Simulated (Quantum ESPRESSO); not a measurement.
# S L₃ ELNES/XANES of CdS (Fm-3m) from DFT

What does one-electron theory with a core hole give for the S L₃ edge of CdS (Fm-3m)?

Program: Quantum ESPRESSO 7.5. Level of theory: X-ray absorption near-edge structure, plane-wave PAW LDA, one-electron final states by a Lanczos continued fraction. Results are calculated unless marked as measured.

**1. Starting point**

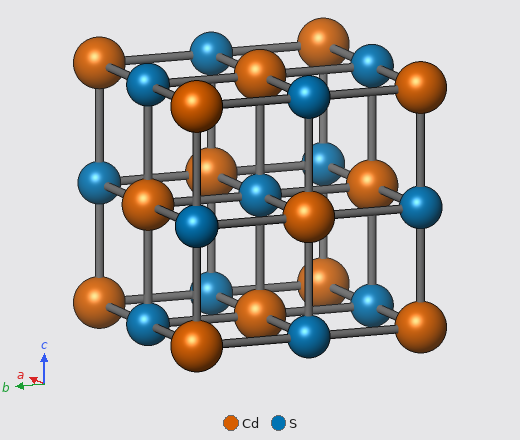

Start, viewed from a free direction; cadmium orange, sulfur blue. This picture shows the conventional cell, with its axes. Some periodic images of atoms are drawn too.

Coordinates:

```cif
data_structure
_symmetry_space_group_name_H-M 'Fm-3m'
_symmetry_Int_Tables_number 225
_cell_length_a 5.5065
_cell_length_b 5.5065
_cell_length_c 5.5065
_cell_angle_alpha 90.000
_cell_angle_beta 90.000
_cell_angle_gamma 90.000
_cell_volume 166.96
loop_
_atom_site_label
_atom_site_type_symbol
_atom_site_symmetry_multiplicity
_atom_site_Wyckoff_symbol
_atom_site_fract_x
_atom_site_fract_y
_atom_site_fract_z
_atom_site_occupancy
Cd1 Cd 4 a 0.00000 0.00000 0.00000 1
S1 S 4 b 0.50000 0.00000 0.00000 1
```

**2. Ground state of the crystal**

A plain self-consistent run shows whether there is a gap, which decides the set-up of the core-hole run.

The PAW data sets are made with ld1.x, with reconstruction data.

scf.in reads:

```
&control
   calculation='scf', prefix='x', pseudo_dir='../pp', outdir='tmp', tprnfor=.true.
/
&system
   ibrav=0, nat=2, ntyp=2, nbnd=13
   ecutwfc=43, ecutrho=560
   occupations='smearing', smearing='mv', degauss=0.015
/
&electrons
   conv_thr=2.0e-08, electron_maxstep=120
   mixing_beta=0.5
/
ATOMIC_SPECIES
Cd 1.0 Cd.lda-n-kjpaw.UPF
S3 1.0 S.lda-n-kjpaw.UPF
CELL_PARAMETERS angstrom
  0.00000000 2.75324400 2.75324400
  2.75324400 0.00000000 2.75324400
  2.75324400 2.75324400 0.00000000
ATOMIC_POSITIONS crystal
Cd   0.00000000 0.00000000 0.00000000
S3   0.50000000 0.50000000 0.50000000
K_POINTS automatic
8 8 8 0 0 0
```

Started as:

```
OMP_NUM_THREADS=1 mpirun --oversubscribe --bind-to none -np 4 pw.x -nk 4 -in scf.in > scf.out
```

The log of the run:

```text
     [... banner and references ...]
using ibrav=0 with symmetry is DISCOURAGED, use correct ibrav instead

     G-vector sticks info
     --------------------

     Using Slab Decomposition

     bravais-lattice index     =            0
     lattice parameter (alat)  =       7.3580  a.u.
     unit-cell volume          =     281.6830 (a.u.)^3
     number of atoms/cell      =            2
     number of atomic types    =            2
     number of electrons       =        18.00
     number of Kohn-Sham states=           13
     kinetic-energy cutoff     =      43.0000  Ry
     charge density cutoff     =     560.0000  Ry
     scf convergence threshold =      2.0E-08
     mixing beta               =       0.5000
     number of iterations used =            8  plain     mixing
     Exchange-correlation= SLA  PZ   NOGX NOGC
                           (   1   1   0   0   0   0   0)

     celldm(1)=   7.357979  celldm(2)=   0.000000  celldm(3)=   0.000000
     celldm(4)=   0.000000  celldm(5)=   0.000000  celldm(6)=   0.000000

     crystal axes: (cart. coord. in units of alat)
               a(1) = (   0.000000   0.707107   0.707107 )
               a(2) = (   0.707107   0.000000   0.707107 )
               a(3) = (   0.707107   0.707107   0.000000 )

     reciprocal axes: (cart. coord. in units 2 pi/alat)
               b(1) = ( -0.707107  0.707107  0.707107 )
               b(2) = (  0.707107 -0.707107  0.707107 )
               b(3) = (  0.707107  0.707107 -0.707107 )

     PseudoPot. #1 for Cd:     Pseudo is Projector augmented-wave + core cor, Zval = 12.0

     ../pp/S.lda-n-kjpaw.UPF
     Pseudo is Projector augmented-wave + core cor, Zval =  6.0
     Shape of augmentation charge: PSQ
     Using radial grid of 1151 points,  6 beta functions with:
                l(1) =   0
                l(2) =   0
                l(3) =   1
                l(4) =   1
                l(5) =   2
                l(6) =   2
     Q(r) pseudized with 0 coefficients

     atomic species   valence    mass     pseudopotential
     Cd               12.00     1.00000     Cd( 1.00)
     S3                6.00     1.00000     S ( 1.00)

     48 Sym. Ops., with inversion, found

   Cartesian axes

     site n.     atom                  positions (alat units)
         1        Cd     tau(   1) = (   0.0000000   0.0000000   0.0000000  )
         2        S3     tau(   2) = (   0.7071068   0.7071068   0.7071068  )

     number of k points=    29  Marzari-Vanderbilt smearing, width (Ry)=  0.0150
                       cart. coord. in units 2pi/alat
        k(    1) = (   0.0000000   0.0000000   0.0000000), wk =   0.0039062
        k(    2) = (   0.0883883   0.0883883  -0.0883883), wk =   0.0312500
        k(    3) = (   0.1767767   0.1767767  -0.1767767), wk =   0.0312500
        k(    4) = (   0.2651650   0.2651650  -0.2651650), wk =   0.0312500
        k(    5) = (  -0.3535534  -0.3535534   0.3535534), wk =   0.0156250
[...]
k(   27) = (   0.0000000  -0.3535534   0.5303301), wk =   0.0937500
        k(   28) = (  -0.7071068   0.1767767  -0.0000000), wk =   0.0468750
        k(   29) = (  -0.7071068   0.3535534   0.0000000), wk =   0.0234375

     Dense  grid:    62847 G-vectors     FFT dimensions: (  60,  60,  60)

     Smooth grid:    10777 G-vectors     FFT dimensions: (  32,  32,  32)

     Initial potential from superposition of free atoms

     starting charge      17.9965, renormalised to      18.0000
     Starting wfcs are   13 randomized atomic wfcs
     Checking if some PAW data can be deallocated...

     per-process dynamical memory:    50.2 Mb

     Self-consistent Calculation

     iteration #  1     ecut=    43.00 Ry     beta= 0.50
     Davidson diagonalization with overlap
     ethr =  1.00E-02,  avg # of iterations =  5.1

     Threshold (ethr) on eigenvalues was too large:
     Diagonalizing with lowered threshold

[...]
iteration # 11     ecut=    43.00 Ry     beta= 0.50
     Davidson diagonalization with overlap
     ethr =  1.35E-10,  avg # of iterations =  1.4

     total energy              =    -435.56629911 Ry
     estimated scf accuracy    <       0.00000004 Ry

     iteration # 12     ecut=    43.00 Ry     beta= 0.50
     Davidson diagonalization with overlap
     ethr =  1.35E-10,  avg # of iterations =  2.0

     End of self-consistent calculation

          k = 0.0000 0.0000 0.0000 (  1363 PWs)   bands (ev):

    -5.1359  -0.0077  -0.0077  -0.0054  -0.0054  -0.0054   6.8181   6.8181
     6.8181   8.1103  16.6447  16.6447  16.6447

          k = 0.0884 0.0884-0.0884 (  1351 PWs)   bands (ev):

    -5.0042  -0.0531  -0.0531  -0.0196   0.0233   0.0233   5.5983   6.9133
     6.9133   9.3180  15.3949  16.2502  16.2502

          k = 0.1768 0.1768-0.1768 (  1345 PWs)   bands (ev):

    -4.6510  -0.1597  -0.1597  -0.0747   0.0943   0.0943   4.1197   7.1558
     7.1558  10.5929  14.1501  14.7956  14.7956

          k = 0.2652 0.2652-0.2652 (  1350 PWs)   bands (ev):

    -4.2265  -0.2619  -0.2619  -0.1842   0.1665   0.1665   3.0641   7.4253
     7.4253  10.9357  13.6645  13.6645  13.8851

          k =-0.3536-0.3536 0.3536 (  1350 PWs)   bands (ev):

    -4.0188  -0.3028  -0.3028  -0.2614   0.1969   0.1969   2.6841   7.5487
     7.5487  10.8557  13.2455  13.2455  13.9724

          k = 0.1768 0.0000 0.0000 (  1335 PWs)   bands (ev):

[...]
k = 0.2652 0.0884-0.0884 (  1344 PWs)   bands (ev):

[...]
k = 0.3536 0.1768-0.1768 (  1339 PWs)   bands (ev):

[...]
k =-0.2652-0.4419 0.4419 (  1344 PWs)   bands (ev):

[...]
k =-0.1768-0.3536 0.3536 (  1341 PWs)   bands (ev):

[...]
k =-0.0884-0.2652 0.2652 (  1346 PWs)   bands (ev):

[...]
k = 0.0000-0.1768 0.1768 (  1349 PWs)   bands (ev):

[...]
k = 0.3536 0.0000 0.0000 (  1331 PWs)   bands (ev):

[...]
k = 0.4419 0.0884-0.0884 (  1339 PWs)   bands (ev):

[...]
k =-0.1768-0.5303 0.5303 (  1340 PWs)   bands (ev):

[...]
k = 0.0000-0.3536 0.3536 (  1340 PWs)   bands (ev):

[...]
k = 0.5303-0.0000 0.0000 (  1339 PWs)   bands (ev):

[...]
k = 0.0000-0.5303 0.5303 (  1334 PWs)   bands (ev):

[...]
k =-0.7071 0.0000 0.0000 (  1338 PWs)   bands (ev):

[...]
k = 0.3536 0.1768 0.0000 (  1343 PWs)   bands (ev):

[...]
k =-0.1768-0.3536 0.5303 (  1356 PWs)   bands (ev):

[...]
k =-0.1768-0.5303 0.7071 (  1339 PWs)   bands (ev):

[...]
k =-0.0884-0.4419 0.6187 (  1342 PWs)   bands (ev):

[...]
k = 0.0000-0.3536 0.5303 (  1342 PWs)   bands (ev):

    -4.0860  -0.1881  -0.0539  -0.0063   0.2139   0.4615   3.6503   4.6305
     6.1881  10.9181  13.2005  14.9478  15.3645

          k =-0.7071 0.1768-0.0000 (  1334 PWs)   bands (ev):

    -4.1683  -0.1222  -0.0073   0.1680   0.2623   0.8081   3.6505   4.9101
     5.1105   8.9533  13.9167  16.2000  16.3770

          k =-0.7071 0.3536 0.0000 (  1348 PWs)   bands (ev):

    -4.0918  -0.1427  -0.0032  -0.0032   0.2621   0.7312   4.3706   4.3706
     4.6273  10.7274  13.9861  15.0334  15.0334

     the Fermi energy is     7.6586 ev

!    total energy              =    -435.56629912 Ry
     total all-electron energy =    -11975.399583 Ry
     estimated scf accuracy    <          3.0E-09 Ry
     smearing contrib. (-TS)   =       0.00042735 Ry
     internal energy E=F+TS    =    -435.56672647 Ry

     The total energy is F=E-TS. E is the sum of the following terms:
     one-electron contribution =     -20.44953395 Ry
     hartree contribution      =      26.38980982 Ry
     xc contribution           =     -27.62959682 Ry
     ewald contribution        =     -94.38976620 Ry
     one-center paw contrib.   =    -319.48763931 Ry

     convergence has been achieved in  12 iterations

     Forces acting on atoms (cartesian axes, Ry/au):

     atom    1 type  1   force =    -0.00000000   -0.00000000    0.00000000
     atom    2 type  2   force =     0.00000000    0.00000000   -0.00000000

     Total force =     0.000000     Total SCF correction =     0.000000

     XML data file, charge density, pseudopotentials, collected wavefunctions

=------------------------------------------------------------------------------=
   JOB DONE.
=------------------------------------------------------------------------------=
```

Elapsed: 5.6 s, on 4 MPI ranks of Intel Xeon 6975P-C (Granite Rapids), shared host; peak memory 0.13 GiB.

Absorbing atoms carry a label of their own (element plus a letter or digit), as the spectrum program needs them as separate species.

On this mesh the highest filled and lowest empty levels lie 0.56 eV apart, but the smearing tails reach them, so the set-up went on as for a metal, with the excited electron kept in a neutral cell.

**3. Spectrum without a core hole, S atom 2**

This cheap baseline ignores the attraction of the hole: it shows the absorber's empty states as they are in the ground state.

The absorber has 6 Cd at 2.75 Å (octahedral, site symmetry m-3m).

xspectra.in reads:

```
&input_xspectra
   calculation='xanes_dipole', edge='L3'
   prefix='x', outdir='tmp', xiabs=2, xe0=7.6586
   xonly_plot=.false., x_save_file='xanes.sav'
   xniter=3000, xcheck_conv=20, xerror=0.005
   xcoordcrys=.false., xepsilon(1)=1, xepsilon(2)=0, xepsilon(3)=0
/
&plot
   xnepoint=413, xemin=-10, xemax=45, terminator=.true., cut_occ_states=.true.
   xgamma=0.4
/
&pseudos
   filecore='../S.wfc'
/
&cut_occ
   cut_desmooth=0.1, cut_stepl=0.05, cut_stepu=0.05, cut_ierror=1e-5
/
9 9 9 0 0 0
```

Started as:

```
OMP_NUM_THREADS=1 mpirun --oversubscribe --bind-to none -np 4 xspectra.x -nk 4 -in xspectra.in > xspectra.out
```

The log of the run:

```text
     [... banner and references ...]
Reading input_file

     calculation: xanes_dipole

     xepsilon  [cartesian coordinates]:   1.000000   0.000000   0.000000

     xonly_plot: FALSE
        => complete calculation: Lanczos + spectrum plot

     filecore (core-wavefunction file): ../S.wfc

     main plot parameters:
        cut_occ_states: TRUE
        gamma_mode:  constant
        -> using xgamma [eV]:  0.40
        xemin [eV]: -10.00
        xemax [eV]:  45.00
        xnepoint:  413
        xe0 [eV]:   7.658600 (energy zero read in input file)

[...]
Results of STEP 1 successfully written in x_save_file
     x_save_file name:
     ->  xanes.sav
     x_save_file version:  2

     ... End STEP 1 ...

     ... Begin STEP 2 ...

     The spectrum is calculated using the following parameters:
        xe0 [eV]:    7.6586
        the occupied states are elimintate from the spectrum
        xemin [eV]: -10.00
        xemax [eV]:  45.00
        xnepoint:  413
        constant broadening parameter [eV]:    0.400
        Core level energy [eV]:  -162.5
         (from electron binding energy of neutral atoms in X-ray data booklet)

     Cross-section successfully written in xanes.dat

     ... End STEP 2 ...

                                END JOB XSpectra
```

Run time: 51 s. Hardware: 4 MPI ranks; peak memory 0.15 GiB; 3.4 min of CPU time.

The S L₃ spectrum, S atom 2, no core hole (energy from the energy zero of the input (xe0, at the border of filled and empty states); intensity scaled to a mean of 1 over the first 20 eV; the points at xe0, where the cut of filled states can leave a spike, are interpolated):

```csv
E (eV),intensity
-2.0,0.05
-0.5,0.13
1.0,0.62
2.5,1.42
4.0,0.97
5.5,0.64
7.0,1.03
8.5,0.50
10.0,0.65
11.5,0.99
13.0,0.89
14.5,1.06
16.0,1.54
17.5,1.14
19.0,1.83
20.5,1.48
22.0,1.24
23.5,1.54
25.0,1.49
26.5,1.65
28.0,2.17
29.5,1.86
31.0,1.59
```

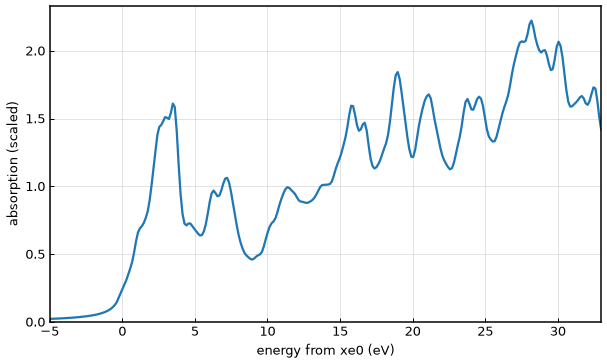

The S L₃ edge, S atom 2, no core hole: main maxima at 19.0, 21.1 and 23.8 eV.

Main maxima below 24 eV (height): 3.5 eV (1.61), 15.8 eV (1.59), 16.7 eV (1.47), 19.0 eV (1.84), 21.1 eV (1.68) and 23.8 eV (1.64). At an L edge the dipole rule allows s and d final states: the first features are the absorber's empty s states, and d weight takes over some eV higher.

**4. Another broadening**

The final state's lifetime shortens with energy, so measured features broaden above the edge; the saved Lanczos coefficients are redrawn with a width that grows.

xspectra_plot.in reads:

```
&input_xspectra
   calculation='xanes_dipole', edge='L3'
   prefix='x', outdir='tmp', xiabs=2, xe0=7.6586
   xonly_plot=.true., x_save_file='xanes.sav'
   xniter=3000, xcheck_conv=20, xerror=0.005
   xcoordcrys=.false., xepsilon(1)=1, xepsilon(2)=0, xepsilon(3)=0
/
&plot
   xnepoint=413, xemin=-10, xemax=45, terminator=.true., cut_occ_states=.true.
   gamma_mode='variable', gamma_energy(1)=4, gamma_energy(2)=25, gamma_value(1)=0.3, gamma_value(2)=2.5
/
&pseudos
   filecore='../S.wfc'
/
&cut_occ
   cut_desmooth=0.1, cut_stepl=0.05, cut_stepu=0.05, cut_ierror=1e-5
/
9 9 9 0 0 0
```

Started as:

```
OMP_NUM_THREADS=1 xspectra.x -in xspectra_plot.in > xspectra_plot.out
```

The log of the run:

```text
     [... banner and references ...]
Reading input_file
     -------------------------------------------------------------------------

     calculation: xanes_dipole

     xonly_plot: TRUE
        => only the spectrum plot

     main plot parameters:
        cut_occ_states: TRUE
        gamma_mode:  variable
        -> first, constant up to point ( 4.00, 0.30) [eV]
        -> then, linear up to point (25.00, 2.50) [eV]
        -> finally, constant up to xemax
        xemin [eV]: -10.00
        xemax [eV]:  45.00
        xnepoint:  413
[...]
xemin [eV]: -10.00
        xemax [eV]:  45.00
        xnepoint:  413
        energy-dependent broadening parameter:
         -> first, constant up to point ( 4.00, 0.30) [eV]
         -> then, linear up to point (25.00, 2.50) [eV]
         -> finally, constant up to xemax
        Core level energy [eV]:  -162.5
         (from electron binding energy of neutral atoms in X-ray data booklet)

     Cross-section successfully written in xanes.dat

     -------------------------------------------------------------------------
                                END JOB XSpectra
     -------------------------------------------------------------------------
[key lines of the parts left out:]
Fermi level [eV]:   7.5487
```

Run time: 17 s. Hardware: 1 MPI rank; peak memory 0.18 GiB.

With a Lorentzian half width 0.3 eV up to 4 eV, rising linearly to 2.5 eV at 25 eV, the maxima are 2.5 eV (1.58), 2.9 eV (1.64), 3.6 eV (1.86), 4.7 eV (0.74) and 7.1 eV (0.97).

**5. Supercell without a hole, the energy reference**

The photon energy needs a difference of total energies, so the cell and mesh of the coming hole run are first run without a hole.

scf.in reads:

```
&control
   calculation='scf', prefix='x', pseudo_dir='../pp', outdir='tmp', tprnfor=.true.
/
&system
   ibrav=0, nat=8, ntyp=2, nbnd=44
   ecutwfc=43, ecutrho=560
   occupations='smearing', smearing='mv', degauss=0.015
/
&electrons
   conv_thr=8.0e-08, electron_maxstep=120
   mixing_beta=0.5
/
ATOMIC_SPECIES
Cd 1.0 Cd.lda-n-kjpaw.UPF
S 1.0 S.lda-n-kjpaw.UPF
CELL_PARAMETERS angstrom
  0.00000000 0.00000000 5.50648800
  5.50648800 0.00000000 0.00000000
  0.00000000 5.50648800 0.00000000
ATOMIC_POSITIONS crystal
Cd   0.00000000 0.00000000 0.00000000
Cd   0.00000000 0.50000000 0.50000000
Cd   0.50000000 0.50000000 0.00000000
Cd   0.50000000 0.00000000 0.50000000
S    0.50000000 0.50000000 0.50000000
S    0.50000000 0.00000000 0.00000000
S    0.00000000 0.00000000 0.50000000
S    0.00000000 0.50000000 0.00000000
K_POINTS automatic
5 5 5 0 0 0
```

Started as:

```
OMP_NUM_THREADS=1 mpirun --oversubscribe --bind-to none -np 4 pw.x -nk 4 -in scf.in > scf.out
```

The log of the run:

```text
     [... banner and references ...]
[banner, memory and clock lines left out]
Found identity + (  0.0000 -0.5000 -0.5000) symmetry
     This is a supercell, fractional translations are disabled
     using ibrav=0 with symmetry is DISCOURAGED, use correct ibrav instead

     G-vector sticks info

     bravais-lattice index     =            0
     lattice parameter (alat)  =      10.4058  a.u.
     unit-cell volume          =    1126.7322 (a.u.)^3
[...]
atom    1 type  1   force =     0.00000000    0.00000000    0.00000000
     atom    2 type  1   force =     0.00000000    0.00000000    0.00000000
     atom    3 type  1   force =     0.00000000    0.00000000    0.00000000
[...]
atom    7 type  2   force =     0.00000000    0.00000000    0.00000000
     atom    8 type  2   force =     0.00000000    0.00000000    0.00000000

     Total force =     0.000000     Total SCF correction =     0.000000

     XML data file, charge density, pseudopotentials, collected wavefunctions
[key lines of the parts left out:]
!    total energy              =   -1742.26592918 Ry
the Fermi energy is     7.6788 ev
convergence has been achieved in  10 iterations
```

The job ended after 21 s (4 MPI ranks; peak memory 0.35 GiB; 82 s of CPU time).

Reference energy: -651734.457 eV with the cores included.

(Continued in part 2 of 3.)

[Banner, clock and machine lines of the logs are left out without a mark of their own.]

[Logs are printed without paths, hosts, clocks, repeated set-up lines and the standing remarks that a program may print on its own settings, such as how far it seeks lower states.]

[Hosts, paths, dates, database ids (printed as entryN), source tags and the programs' standing remarks are cut or masked in the printed files.]

[Lists of maxima count a maximum above −3 eV only where it reaches 4 % of the highest in the window and stands out from its surroundings by 2 % of it (1.5 % where it reaches 55 %); shoulders and weaker maxima are passed over, and of the rest the first, up to two pre-edge ones and the few strongest are named.]
